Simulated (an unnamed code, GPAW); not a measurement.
## InS3I (model structure): what the settings do to the optical spectrum

How far do the settings move the optical read-outs of InS3I (model structure)? The cell was made here by substitution or stacking, whether or not such a phase is known. It was built so: All O replaced by S and Tl replaced by In in the R3m structure of TlIO3. The cell is first relaxed with the unnamed code.

Main program and level: GPAW 26.7.0; DFT, revPBE, plane-wave PAW (GPAW data sets), scalar-relativistic, RPA, optical limit.

## Step 1: Set-up

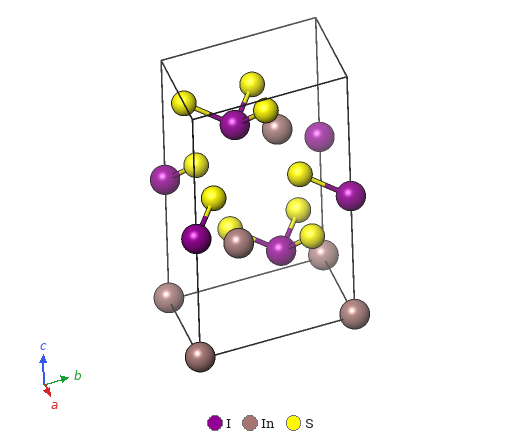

The cell as given, slightly off an axis (iodine purple, indium brown, sulfur yellow). This picture shows the conventional cell, with its axes. Bonds to atoms that aren't drawn are left out. Some periodic images of atoms are drawn too.

## Step 2: Relaxation

The structure was built or cut out here, so it is relaxed before any spectrum is computed.

This step: DFT, revPBE, plane-wave PAW, default files, scalar-relativistic, relaxation (unnamed code).

The input, input.yaml:

```yaml
crystal:
  lattice:
    - [3.82147996, 2.20633249, 3.22067733]
    - [-3.82147996, 2.20633249, 3.22067733]
    - [0.0, -4.41266497, 3.22067733]
  atoms:
    - { symbol: I, position: [0.50186733, 0.50186733, 0.50186733] }
    - { symbol: In, position: [0.00875085, 0.00875085, 0.00875085] }
    - { symbol: S, position: [0.46189709, 0.46189709, 0.90328765] }
    - { symbol: S, position: [0.46189709, 0.90328765, 0.46189709] }
    - { symbol: S, position: [0.90328765, 0.46189709, 0.46189709] }
kpoints:
  mp_grid: { grid: [4, 4, 4] }
scf:
  occupations: { method: fermi_dirac, width: 0.05 }
hamiltonian:
  xc: revpbe
output:
  forces: true
  stress: true
  write_density: true
  write_potential: true
  elf: true
  volumetric_format: npy
relax:
  f_tol: 0.02
  max_steps: 50
  cell: {}
```

Run with:

```sh
dft run input.yaml --threads 1 --pin off --max-ram 4096MiB --backend cpu --events-out ev --progress --plain --runs-dir out
```

Numbers of over 12 decimals in the logs are rounded to 6 here.

Log:

```text
Engine: dft, aarch64-unknown-linux-gnu
Pseudopotentials: kind: paw
Pseudopotential: I, paw, valence charge 17, recommended cutoff 420 eV (normal), I.paw
Pseudopotential: In, paw, valence charge 13, recommended cutoff 420 eV (normal), In.paw
Pseudopotential: S, paw, valence charge 6, recommended cutoff 420 eV (normal), S.paw
Functional definition: revPBE
  parameter kappa = 1.245
[...]
cell:  # Å, volume = 189.1554 Å³
    - [3.665218, 2.116115, 4.064701]
    - [-3.665218, 2.116115, 4.064701]
    - [0, -4.232229, 4.064701]
  atoms:
    - { symbol: I, position: [0.517062, 0.517062, 0.517062] }
    - { symbol: In, position: [0.060228, 0.060228, 0.060228] }
    - { symbol: S, position: [0.413944, 0.413944, 0.932521] }
    - { symbol: S, position: [0.413944, 0.932521, 0.413944] }
    - { symbol: S, position: [0.932521, 0.413944, 0.413944] }
[key lines of the parts left out:]
SCF converged after 9 iterations
Free energy (F): -15834.768197 eV
Fermi energy:    2.819743 eV
P = ⅓ Tr σ = 0.0067 GPa (0.067 kbar)
```

Wall time 82 s (1 thread of Arm Neoverse V2, shared host); peak memory 0.41 GiB.

Relaxation path:

```csv
step,energy less that of the first step (eV),largest force component (eV/Å),pressure (GPa),volume (Å³)
1,0.0000,2.5092,5.73,162.93
2,-0.6699,0.1681,0.09,168.99
3,-0.7668,0.1849,-0.06,171.14
4,-0.8754,0.0984,0.26,169.80
5,-0.9274,0.0871,0.48,171.36
6,-0.9413,0.0658,0.01,176.34
7,-0.9422,0.0118,0.00,176.25
8*,-0.9553,0.0124,0.15,176.25
9,-0.9623,0.0334,0.11,179.21
10,-0.9669,0.0042,0.05,184.83
11,-0.9672,0.0374,-0.04,187.33
12,-0.9674,0.0027,0.01,189.16
13*,-0.9683,0.0026,0.01,189.16
```

Relaxation steps marked * repeat the geometry before them on a plane-wave basis chosen anew for their cell, so energy and pressure can jump there.

The run keeps the 6 symmetry operations that it works with, so distortions that break them were not tested.

```csv
cell as run,before,after,change
a (Å),5.463,5.868,+7.4 %
b (Å),5.463,5.868,+7.4 %
c (Å),5.463,5.868,+7.4 %
α (°),88.78,77.31,-12.9 %
β (°),88.78,77.31,-12.9 %
γ (°),88.78,77.31,-12.9 %
volume (Å³/atom),32.59,37.83,+16.1 %
```

The atoms that moved most (Å, as changes of fractional coordinates times the final cell):

```csv
atom,dx,dy,dz,length
In2,0.000,0.000,0.628,0.628
S4,-0.283,0.163,-0.271,0.424
S5,0.283,0.163,-0.271,0.424
S3,0.000,-0.327,-0.271,0.424
I1,0.000,0.000,0.185,0.185
```

Final coordinates:

```cif
data_structure
_symmetry_space_group_name_H-M 'P 1'
_symmetry_Int_Tables_number 1
_cell_length_a 5.8680
_cell_length_b 5.8680
_cell_length_c 5.8680
_cell_angle_alpha 77.307
_cell_angle_beta 77.307
_cell_angle_gamma 77.307
_cell_volume 189.16
loop_
_atom_site_label
_atom_site_type_symbol
_atom_site_fract_x
_atom_site_fract_y
_atom_site_fract_z
_atom_site_occupancy
I1 I 0.51706 0.51706 0.51706 1
In2 In 0.06023 0.06023 0.06023 1
S3 S 0.41394 0.41394 0.93252 1
S4 S 0.41394 0.93252 0.41394 1
S5 S 0.93252 0.41394 0.41394 1
```

The relaxation ends with a largest force component of 0.0026 eV/Å and a pressure of 0.01 GPa.

## Step 3: Ground state

The self-consistent density comes first; it also tells whether there is a gap, which decides the occupations and the need for a Drude term.

This step: DFT, revPBE, plane-wave PAW (GPAW data sets), scalar-relativistic, ground state (GPAW 26.7.0).

The input, gs.py:

```python
from ase import Atoms
from ase.dft.bandgap import bandgap
from gpaw import GPAW, PW, FermiDirac

atoms = Atoms(['I', 'In', 'S', 'S', 'S'],
              cell=[[3.66521789, 2.11611454, 4.06470124],
                    [-3.66521789, 2.11611454, 4.06470124],
                    [0.00000000, -4.23222907, 4.06470124]],
              scaled_positions=[[0.51706163, 0.51706163, 0.51706163],
                                [0.06022849, 0.06022849, 0.06022849],
                                [0.41394422, 0.41394422, 0.93252146],
                                [0.41394422, 0.93252146, 0.41394422],
                                [0.93252146, 0.41394422, 0.41394422]],
              pbc=[True, True, True])
atoms.calc = GPAW(mode=PW(400), xc='revPBE', kpts={'size': (4, 4, 4), 'gamma': True},
                  occupations=FermiDirac(0.05), maxiter=150, txt='gs.txt')
print('energy (eV)', atoms.get_potential_energy())
print('Fermi level (eV)', atoms.calc.get_fermi_level())
print('valence electrons', atoms.calc.get_number_of_electrons())
print('gap (eV)', bandgap(atoms.calc, output=None)[0])
print('direct gap (eV)', bandgap(atoms.calc, direct=True, output=None)[0])
atoms.calc.write('gs.gpw')
```

Run with:

```sh
OMP_NUM_THREADS=1 python gs.py
```

Log:

```text
__  _  _
 | _ |_)|_||  |
 |__||  | ||/\| - 26.7.0

Versions:
  Python: 3.12.14
  ASE:    3.29.0
  Numpy:  2.5.5
  Scipy:  1.18.1
  Libxc:  7.0.0

Input parameters:
  mode=PW(ecut=400.0),
  kpts=MonkhorstPack(size=(4, 4, 4), gamma=True),
  maxiter=150,
  occupations=Occupations(name='fermi-dirac', width=0.05, fixmagmom=False),
  xc=XC(name='revPBE')

Diagonalizing LCAO Hamiltonian
Converting LCAO to pw mode

[...]
|         23 |         5.256 |     0.000 |
|         24 |         6.076 |     0.000 |

Gap: 0.705 eV
Transition (v -> c):
  (s=0, k=23, n=18, [0.50, 0.50, 0.50]) -> (s=0, k=0, n=19, [0.00, 0.00, 0.00])
Direct/indirect transitions are different
Direct gap: 0.733 eV
Transition at: (s=0, k=23, n=18, [0.50, 0.50, 0.50])

--- standard output ---
energy (eV) -12.703769
Fermi level (eV) 1.599262
valence electrons 38.0
gap (eV) 0.705491
direct gap (eV) 0.732548
[key lines of the parts left out:]
Converged in 9 steps
Free energy:     -12.703805
dipole moment: (0.000000, -0.000000, -6.326775)  # |e|*Ang
```

This step gave:

```
energy                 : -12.70 eV
Fermi energy           : 1.599 eV
gap on the k-mesh      : 0.7055 eV
direct gap on the mesh : 0.7325 eV
electrons              : 38
```

There is a gap, 0.71 eV on this mesh (points off the mesh can give less), so no carriers' term is needed.

## Step 4: Bands for the response

The response needs many more empty bands than the density does.

This step: DFT, revPBE, plane-wave PAW (GPAW data sets), scalar-relativistic, bands at fixed density (GPAW 26.7.0).

The input, nscf.py:

```python
from ase.dft.bandgap import bandgap
from gpaw import GPAW, FermiDirac

calc = GPAW('gs.gpw').fixed_density(kpts={'size': (6, 6, 6), 'gamma': True}, nbands=54, convergence={'bands': 48},
                                    occupations=FermiDirac(0.001), txt='nscf.txt')
print('gap (eV)', bandgap(calc, output=None)[0])
print('direct gap (eV)', bandgap(calc, direct=True, output=None)[0])
calc.write('full.gpw', mode='all')
```

Run with:

```sh
OMP_NUM_THREADS=1 python nscf.py
```

Log:

```text
Diagonalizing LCAO Hamiltonian
Converting LCAO to pw mode
convergence criteria:
- Maximum integral of absolute [eigenst]ate change: 4e-08 eV^2 / valence electron
maximum number of iterations: 150

SCF iterations
|iter     |      energy | eigst |  dens |
|iter:   1||             | +3.10 |       |
|iter:   2||             | +1.82 |       |
|iter:   3||             | +1.01 |       |
[...]
|iter:  14||             | -6.65 |       |
|iter:  15||             | -7.15 |       |
|iter:  16||             | -7.56c|       |
SCF steps: 16
  __  _  _
 | _ |_)|_||  |
 |__||  | ||/\| - 26.7.0

Versions:
  Python: 3.12.14
  ASE:    3.29.0
  Numpy:  2.5.5
  Scipy:  1.18.1
  Libxc:  7.0.0

Input parameters:
  mode=PW(ecut=400.0),
  convergence={'bands': 48},
  gpts=array([28, 28, 28]),
  kpts=MonkhorstPack(size=(6, 6, 6), gamma=True),
  maxiter=150,
  nbands=54,
  occupations=Occupations(name='fermi-dirac', width=0.001, fixmagmom=False),
  parallel={},
  xc=XC(name='revPBE')

--- standard output ---
gap (eV) 0.705491
direct gap (eV) 0.732548
```

## Step 5: Dielectric function, RPA

Transitions between filled and empty bands, summed over the zone, give the optical response, so mesh, band count and broadening shape it.

The induced potential is part of this response.

This step: DFT, revPBE, plane-wave PAW (GPAW data sets), scalar-relativistic, RPA, optical limit (GPAW 26.7.0).

The input, df.py:

```python
from gpaw.response.df import DielectricFunction

df = DielectricFunction('full.gpw', frequencies={'type': 'nonlinear', 'domega0': 0.03, 'omega2': 8},
                        ecut=30,
                        eta=0.1,
                        nbands=48,
                        txt='df.txt')
for direction in ['x', 'z']:
    df.get_dielectric_function(xc='RPA', direction=direction, filename=f'df_{direction}.csv')
```

Run with:

```sh
OMP_NUM_THREADS=1 python df.py
```

Log:

```text
Using integrator: PointIntegrator
NonLinearFrequencyDescriptor(from 0.000 to 31.274 eV, 399 points)
Nonperiodic BCs:  [False False False]
Using integrator: PointIntegrator
NonLinearFrequencyDescriptor(from 0.000 to 31.274 eV, 399 points)
Nonperiodic BCs:  [False False False]

Calculating chi0 body with:
    Ground state adapter containing:
    Number of spins: 1
    Number of kpoints: 216
    Number of irreducible kpoints: 68
    Number of completely occupied states: 19
    Number of partially occupied states: 19

    Linear response parametrization:
    q_c: [0.0, 0.0, 0.0]
[...]
Calculating chi0 optical extensions with:
    Ground state adapter containing:
    Number of spins: 1
    Number of kpoints: 216
    Number of irreducible kpoints: 68
    Number of completely occupied states: 19
    Number of partially occupied states: 19

    Linear response parametrization:
    Number of frequency points: 399
    Planewave cutoff: 30.0
    Number of bands: 48
    Number of planewaves: 69
    Broadening (eta): 0.1
Integrating chi0 head and wings.

Symmetries of q_c:
    Direct symmetries (Uq -> q): 2
    Indirect symmetries (TUq -> q): 2
In total 4 allowed symmetries.

68 groups of equivalent kpoints. 68.518519% reduction.

Integral kind: spectral function wings
```

Numbers from this step:

- electronic dielectric constant ε∞, mean over x, y and z (by symmetry where fewer were run): 7.060

The Im ε has structure finer than the step of the table below, so its rows give means over 0.5 eV, whole bins alone (the curve runs from 0 to 10.7 eV). Peaks (eV: height): E ∥ x 1.52: 7.25, 4.29: 5.28, 5.82: 3.64, 8.21: 3.26; E ∥ z 1.31: 2.42, 5.42: 6.35, 8.58: 2.59.

Sum at mesh points, not converged in k; values under the direct gap are tails of Lorentzian lines. Table of Im ε by photon energy; means over each step:

```csv
photon energy (eV),E ∥ x,E ∥ z
0.5,0.284,0.0935
1.0,2.90,1.14
1.5,6.73,1.71
2.0,6.64,0.952
2.5,5.84,1.35
3.0,4.74,1.65
3.5,3.23,1.30
4.0,3.98,1.57
4.5,4.81,2.04
5.0,3.66,3.49
5.5,2.75,5.16
6.0,3.41,2.01
6.5,1.82,1.10
7.0,1.83,1.21
7.5,2.12,1.22
8.0,2.66,1.48
8.5,2.75,2.15
9.0,2.59,1.87
9.5,2.04,1.67
10.0,1.82,1.61
```

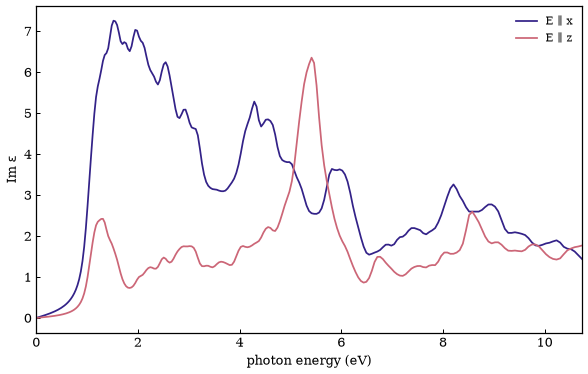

Im ε, plotted against photon energy.

## Step 6: Coarser mesh, 2×2×2

The spectrum is a sum over the zone, so the mesh is the first thing to converge.

This step: DFT, revPBE, plane-wave PAW (GPAW data sets), scalar-relativistic, bands at fixed density (GPAW 26.7.0).

nscf.py: that of step 4 with these lines changed.

```diff
@@ -3,3 +3,3 @@
 
-calc = GPAW('gs.gpw').fixed_density(kpts={'size': (6, 6, 6), 'gamma': True}, nbands=54, convergence={'bands': 48},
+calc = GPAW('gs.gpw').fixed_density(kpts={'size': (2, 2, 2), 'gamma': True}, nbands=54, convergence={'bands': 48},
                                     occupations=FermiDirac(0.001), txt='nscf.txt')
```

Run with:

```sh
OMP_NUM_THREADS=1 python nscf.py
```

Log:

```text
Diagonalizing LCAO Hamiltonian
Converting LCAO to pw mode
convergence criteria:
- Maximum integral of absolute [eigenst]ate change: 4e-08 eV^2 / valence electron
maximum number of iterations: 150

SCF iterations
|iter     |      energy | eigst |  dens |
|iter:   1||             | +3.11 |       |
|iter:   2||             | +1.81 |       |
|iter:   3||             | +1.00 |       |
[...]
|iter:  15||             | -7.03 |       |
|iter:  16||             | -7.38 |       |
|iter:  17||             | -7.79c|       |
SCF steps: 17
  __  _  _
 | _ |_)|_||  |
 |__||  | ||/\| - 26.7.0

Versions:
  Python: 3.12.14
  ASE:    3.29.0
  Numpy:  2.5.5
  Scipy:  1.18.1
  Libxc:  7.0.0

Input parameters:
  mode=PW(ecut=400.0),
  convergence={'bands': 48},
  gpts=array([28, 28, 28]),
  kpts=MonkhorstPack(size=(2, 2, 2), gamma=True),
  maxiter=150,
  nbands=54,
  occupations=Occupations(name='fermi-dirac', width=0.001, fixmagmom=False),
  parallel={},
  xc=XC(name='revPBE')

--- standard output ---
gap (eV) 0.705491
direct gap (eV) 0.732548
```

Against step 4 (now k-mesh 2×2×2), the gap on the k-mesh stays at 0.71 eV.

## Step 7: Dielectric function on the coarser mesh, 2×2×2

This step: DFT, revPBE, plane-wave PAW (GPAW data sets), scalar-relativistic, RPA, optical limit (GPAW 26.7.0).

df.py: that of step 5 with these lines changed.

```diff
@@ -7,3 +7,3 @@
                         txt='df.txt')
-for direction in ['x', 'z']:
+for direction in ['x']:
     df.get_dielectric_function(xc='RPA', direction=direction, filename=f'df_{direction}.csv')
```

Run with:

```sh
OMP_NUM_THREADS=1 python df.py
```

Log:

```text
Using integrator: PointIntegrator
NonLinearFrequencyDescriptor(from 0.000 to 31.274 eV, 399 points)
Nonperiodic BCs:  [False False False]
Using integrator: PointIntegrator
NonLinearFrequencyDescriptor(from 0.000 to 31.274 eV, 399 points)
Nonperiodic BCs:  [False False False]

Calculating chi0 body with:
    Ground state adapter containing:
    Number of spins: 1
    Number of kpoints: 8
    Number of irreducible kpoints: 6
    Number of completely occupied states: 19
    Number of partially occupied states: 19

    Linear response parametrization:
    q_c: [0.0, 0.0, 0.0]
[...]
Integral kind: spectral function

Calculating chi0 optical extensions with:
    Ground state adapter containing:
    Number of spins: 1
    Number of kpoints: 8
    Number of irreducible kpoints: 6
    Number of completely occupied states: 19
    Number of partially occupied states: 19

    Linear response parametrization:
    Number of frequency points: 399
    Planewave cutoff: 30.0
    Number of bands: 48
    Number of planewaves: 69
    Broadening (eta): 0.1
Integrating chi0 head and wings.

Symmetries of q_c:
    Direct symmetries (Uq -> q): 2
    Indirect symmetries (TUq -> q): 2
In total 4 allowed symmetries.

6 groups of equivalent kpoints. 25.0% reduction.

Integral kind: spectral function wings
```

Numbers from this step:

```
electronic dielectric constant ε∞ along x : 11.24
```

The sum runs over mesh points 0.56 Å⁻¹ apart with no interpolation, so peaks are partly noise of the mesh; over so small a direct gap single mesh points weigh heavily, so ε∞, n and their changes from run to run can be far off.

The Im ε has structure finer than the step of the table below, so its rows give means over 0.5 eV, whole bins alone (the curve runs from 0 to 10.7 eV). Peaks (eV: height): base run 1.52: 7.25, 4.29: 5.28, 5.82: 3.64, 8.21: 3.26; dielectric function on the coarser mesh, 2×2×2 1.52: 16.5, 2.24: 18.0, 3.85: 6.97, 5.87: 6.23, 8.33: 3.74.

The runs together. Im ε against photon energy; means over each step:

```csv
photon energy (eV),base run,"dielectric function on the coarser mesh, 2×2×2"
0.5,0.284,0.337
1.0,2.90,2.51
1.5,6.73,12.9
2.0,6.64,11.8
2.5,5.84,9.25
3.0,4.74,5.85
3.5,3.23,4.20
4.0,3.98,5.16
4.5,4.81,4.00
5.0,3.66,4.02
5.5,2.75,2.99
6.0,3.41,3.84
6.5,1.82,1.76
7.0,1.83,2.53
7.5,2.12,2.87
8.0,2.66,1.94
8.5,2.75,2.67
9.0,2.59,1.93
9.5,2.04,1.67
10.0,1.82,1.63
```

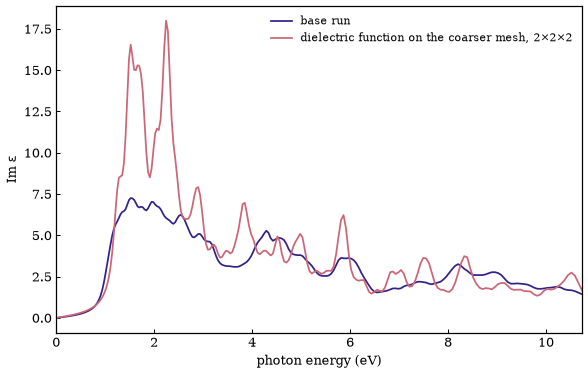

Im ε against photon energy.

ε∞ along x goes from 8.44 to 11.2.

## Step 8: What came out

| Property | Result |
| --- | --- |
| electronic dielectric constant ε∞, mean over x, y and z (by symmetry where fewer were run) (RPA) | 7.06 |

What this shows: ε∞ moves in “dielectric function on the coarser mesh, 2×2×2, E ∥ x” (+33 %). On the mesh the gap is 0.71 eV and the least direct gap 0.73 eV. Excitons and phonon-assisted transitions are missing; revPBE gaps are as a rule too small, which pulls the onset down and ε∞ up. Spin-orbit coupling is left out although heavy atoms are present. The curves end at 11 eV, about where the summed bands run out. The cell grew by 16 % in the relaxation, which can come from the guessed start or, where layers or molecules are weakly bound, from the missing dispersion term; a larger cell lowers ε. In the base run the sum runs over mesh points 0.19 Å⁻¹ apart with no interpolation, so peaks are partly noise of the mesh; over so small a direct gap single mesh points weigh heavily, so ε∞, n and their changes from run to run can be far off. Besides steps told in other documents, this task had 1 run with a known fault of program or setting; those not told in a step above aren't shown.

[Machine, clock and banner lines and Python warnings are left out of the logs.]

[Logs are printed without paths, hosts, clocks, repeated set-up lines and the standing remarks that a program may print on its own settings, such as how far it seeks lower states.]

[Hosts, paths, dates, database ids (printed as entryN), source tags and the programs' standing remarks are cut or masked in the printed files.]
